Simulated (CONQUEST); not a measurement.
**C: single-point calculation**

- system: C (P1, 8 atoms in the cell)
- method: Kohn-Sham DFT of a periodic cell, PBEsol, PseudoDojo NC PBEsol, no spin polarisation (CONQUEST 1.3)

The structure derives from an entry of the Crystallography Open Database. It belongs to a series of runs on one base structure; here: atoms moved at random by about 0.05 A.

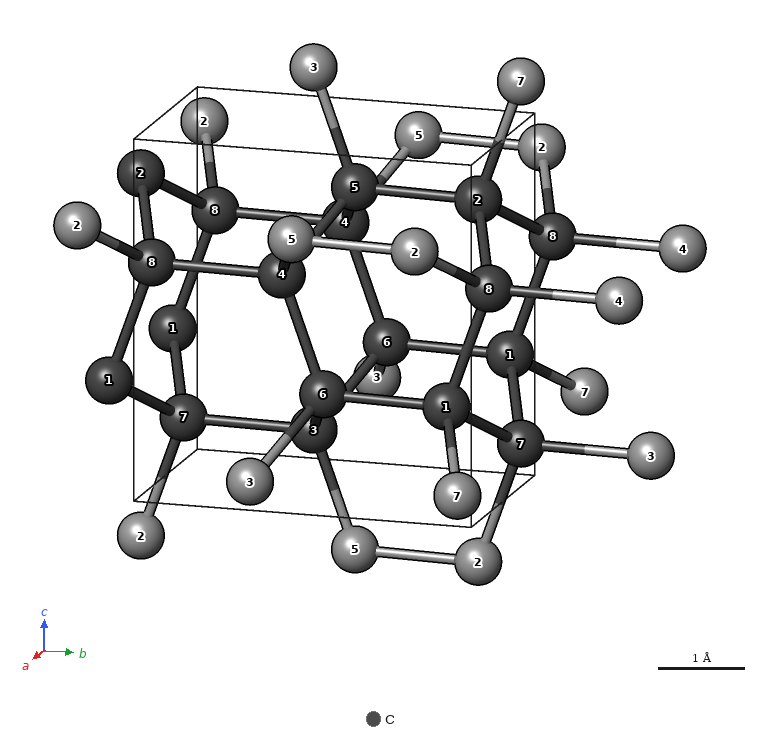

Figure 1. The structure as given in the input (ball-and-stick view of the cell of the calculation, seen slightly off an axis; neighbours outside the cell are drawn fainter; atoms are numbered from 1 in the order of the input). An atom can appear more than once, as a periodic image. Near neighbours in the periodic cell (some may lie outside the picture): C has 4 C at 1.49 to 1.58 Å.

## The input
```
IO.Title C
IO.Coordinates coords.dat
IO.FractionalAtomicCoords T
IO.Iprint 2
IO.Iprint_init 1
General.NumberOfSpecies 1
General.PseudopotentialType hamann
AtomMove.TypeOfRun static
AtomMove.FullStress T
Grid.GridCutoff 120
DM.SolutionMethod diagon
Diag.MPMesh T
Diag.GammaCentred T
Diag.MPMeshX 10
Diag.MPMeshY 7
Diag.MPMeshZ 6
Diag.kT 0.00183747
minE.SCTolerance 1e-6
SC.MaxIters 100
IO.AtomChargeOutput T
%block ChemicalSpeciesLabel
1 12.010 C
%endblock
```

Run as:
```bash
OMP_NUM_THREADS=1 Conquest
```

## What the program printed
```
Simulation cell dimensions:     4.7661 a0 x     7.7830 a0 x     8.2551 a0

      Atomic coordinates (a0)
         Atom         X         Y         Z  Species
            1    0.0128    7.2154    2.7117        1
            2    2.3958    7.2154    6.8392        1
            3    2.3395    3.4005    1.2901        1
            4    4.7226    3.4005    5.4177        1
            5    2.3658    4.3650    6.8942        1
            6    4.7488    4.3650    2.7667        1
            7    2.3693    0.4113    1.3440        1
            8    4.7523    0.4113    5.4716        1

         Monkhorst-Pack mesh:  10 x   7 x   6 gamma-centred
        This calculation includes non-local pseudopotentials,
         with a maximum core radius of      6.24713685

    Job title: C
    Job to be run: static calculation

    Ground state search:
      Support functions represented with PAO basis
      1:1 PAO to SF mapping
      Non-spin-polarised electrons
      Solving for the K matrix using diagonalisation
      Using Fermi-Dirac smearing

    Integration grid size:     24 x   40 x   48

    Integration grid spacing:  0.199 a0 x 0.195 a0 x 0.172 a0

    Number of species:  1
    --------------------------------------------------------
    |   #  mass (au)  Charge (e)  SF Rad (a0)  NSF  Label  |
    --------------------------------------------------------
    |   1     12.010       4.000        6.553   13  C      |
    --------------------------------------------------------
          SCF tolerance:                 0.00000100
          SCF iterations:               100

    LibXC version:  6. 2. 2
    Using the GGA functional Perdew, Burke & Ernzerhof SOL
    Using the GGA functional Perdew, Burke & Ernzerhof SOL

           radial cut-off to be used is taken to be max PAO cut-off radius for this species:    6.247137

           greatest ang. mom. for making density from PAOs:  2
    Minimum blocs/proc is      720. Maximum blocs/proc is      720
    set_atom_dens: In set_atomic_density, electrons :      32.000000000000
 matrix_size & matrix_size_padH =          104         104

    Screened ion int: energy:     -29.776518169789 Ha

    new_SC_potl: Starting.  Tolerance:  0.10000E-05

    PulayMixSC: Starting Pulay mixing, A_up =  0.500 A_dn =  0.500
    PulayMixSC: Spin non-polarised calculation.
          Harris-Foulkes Energy            :       -48.062859875612460 Ha
          (TS=0 as O(N) or entropic contribution is negligible)
          DFT Total Energy                 :       -47.957172703183780 Ha
          Total number of electrons        :        32.000000000000313
    PulayMixSC: Pulay iteration     1 residual:              0.72887E-02
          Harris-Foulkes Energy            :       -47.988618659142332 Ha
          (TS=0 as O(N) or entropic contribution is negligible)
          DFT Total Energy                 :       -47.975196524125465 Ha
          Total number of electrons        :        32.000001927459607
    PulayMixSC: Pulay iteration     2 residual:              0.29597E-02
          Harris-Foulkes Energy            :       -47.977979168229417 Ha
          (TS=0 as O(N) or entropic contribution is negligible)
          DFT Total Energy                 :       -47.977574040204743 Ha
          Total number of electrons        :        32.000001194075999
    PulayMixSC: Pulay iteration     3 residual:              0.40373E-03
          Harris-Foulkes Energy            :       -47.977863047958678 Ha
          (TS=0 as O(N) or entropic contribution is negligible)
          DFT Total Energy                 :       -47.977786877831498 Ha
          Total number of electrons        :        32.000000350772858
    PulayMixSC: Pulay iteration     4 residual:              0.18225E-03
          Harris-Foulkes Energy            :       -47.977832861421746 Ha
          (TS=0 as O(N) or entropic contribution is negligible)
          DFT Total Energy                 :       -47.977832640247989 Ha
          Total number of electrons        :        31.999999538430533
    PulayMixSC: Pulay iteration     5 residual:              0.89332E-05
          Harris-Foulkes Energy            :       -47.977832731453425 Ha
          (TS=0 as O(N) or entropic contribution is negligible)
          DFT Total Energy                 :       -47.977832730589519 Ha
          Total number of electrons        :        31.999999511562550
    PulayMixSC: Pulay iteration     6 residual:              0.14189E-05
          Harris-Foulkes Energy            :       -47.977832731795324 Ha
          (TS=0 as O(N) or entropic contribution is negligible)
          DFT Total Energy                 :       -47.977832731804213 Ha
          Total number of electrons        :        31.999999513041956
    PulayMixSC: Pulay iteration     7 residual:              0.33748E-06
    PulayMixSC: Reached SCF tolerance of  0.33748E-06 after      7 iterations
      | Number of electrons      =        32.000000
      |* band energy as 2Tr[K.H] =       -18.782996957542633 Ha
      |  screened ion-ion energy =       -29.776518169788559 Ha
      |  Ha correction           =        -1.228257475491578 Ha
      |  XC correction           =         1.809934756208937 Ha
      |* Harris-Foulkes energy   =       -47.977832731795324 Ha
      |* DFT total energy        =       -47.977832731804213 Ha
      |  estimated accuracy      =         0.000000000008889 Ha

    force: Forces on atoms (Ha/a0)
    force:  Atom   X              Y              Z
    force:     1  -0.0107076019   0.0228629841   0.0060508723
    force:     2  -0.0107076019   0.0228629840   0.0060508723
    force:     3   0.0093076165  -0.0248440074   0.0397967232
    force:     4   0.0093076165  -0.0248440074   0.0397967232
    force:     5  -0.0058288720  -0.0159375082  -0.0397099008
    force:     6  -0.0058288720  -0.0159375082  -0.0397099008
    force:     7   0.0072964793   0.0178831849  -0.0062348394
    force:     8   0.0072964793   0.0178831849  -0.0062348394

    force: Maximum force :        0.03979672(Ha/a0) on atom         4 in z direction
    force: Force Residual:        0.03618837 Ha/a0
    force: Total stress:          6.28401097    -0.31639917     0.84162097 GPa
                            -0.31639917   -22.81830686     2.46491615
                             0.84162097     2.46491615     1.99020896
    force: Average pressure:      4.84802898 GPa

    force: Finished force
    get_E_and_F: Change in energy during last step of electronic optimisation: -0.34190E-09

    BIBLIOGRAPHY: Please consider citing the following references in the conquest.bib file

    CONQUEST:         Bowler2002pt, Miyazaki2004, Nakata2020
    Basis:            Bowler2019
    DM:               Bowler:2006xr
    Pseudopotentials: Hamann2013, Bowler2019
    XC references from LibXC:
```

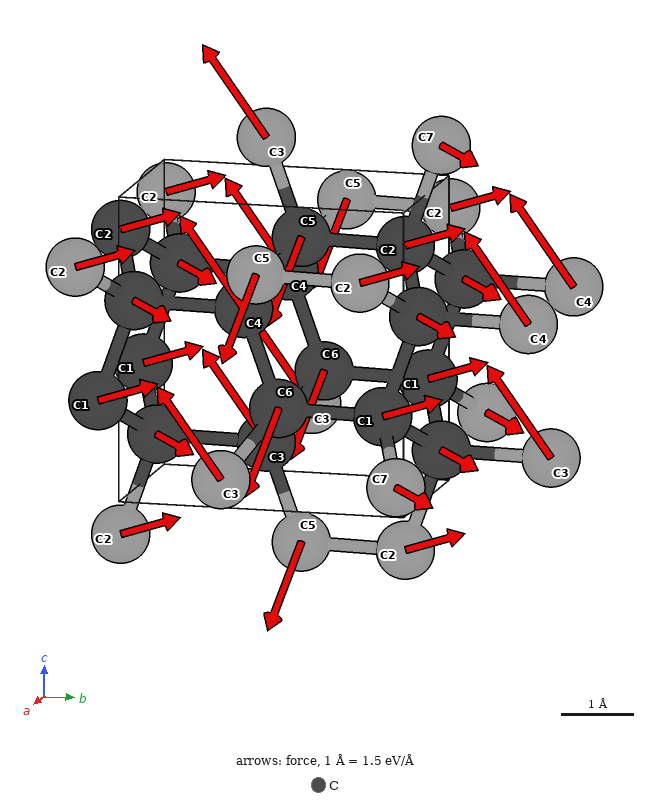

Figure 2. Forces on the atoms as red arrows (ball-and-stick view of the cell of the calculation, seen slightly off an axis; neighbours outside the cell are drawn fainter; atoms are numbered from 1 in the order of the input). The largest act on C3, C4 (2.46 eV/Å); C5, C6 (2.22 eV/Å); C1, C2 (1.33 eV/Å); C7, C8 (1.04 eV/Å). The geometry is not a stationary point of this energy.

## Results in brief

```tsv
quantity	value
outcome	converged
space group (tolerance 0.01 Å)	P1 (1)
electrons treated	32
free energy	−1305.5433 eV
gap on the k-point mesh	2.94 eV
pressure	4.85 GPa
largest force (length of the vector)	2.459 eV/Å
hardware	1 thread of AMD EPYC 7571, 32 GiB of memory available, shared host
wall time	10 min
peak memory	0.8 GiB
```
